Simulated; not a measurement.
# EuZn₂Si₂: magnetic order against temperature

EuZn₂Si₂ in the tetragonal space group I4/mmm, with a = 4.241 Å and c = 10.146 Å. Classical Heisenberg spins (640 of them), simulated by Monte Carlo with exchange couplings computed with LDA.

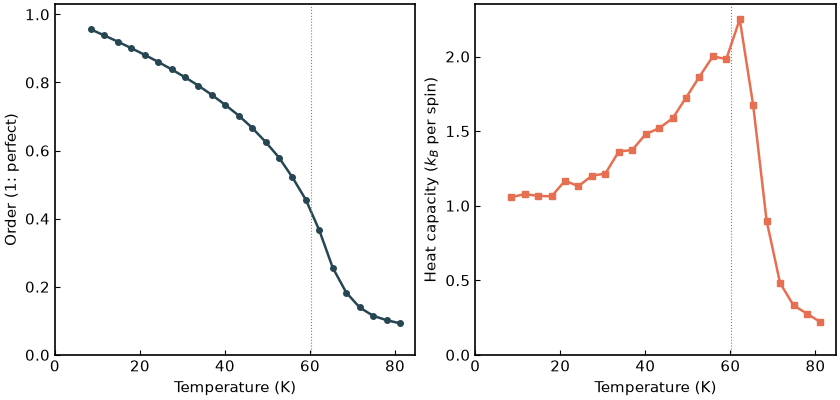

The heat capacity peaks near 60 K, where the ferromagnetic order breaks down. Mean-field theory with the same couplings puts the transition at 74 K, about 20 % higher, because it leaves out the fluctuations of neighbouring spins. Couplings and temperature belong to the order that was computed; the real material may order differently. Above the peak a little order remains because the simulated piece of crystal is finite, and the scatter of the points is statistical. Towards low temperature the heat capacity tends to one k_B per spin, not to zero: the spins are classical vectors.

The run says nothing on whether this crystal structure is the stable one.

Cost of the run (SCF, exchange couplings and bands, from a saved state, LDA, spin-polarised, EuZn2Si2, 5 atoms, k-mesh 12×12×12, cutoff 420 eV): 25 min of wall time on 4 threads of Arm Neoverse V2, shared host. The earlier runs whose files it reads are not counted.
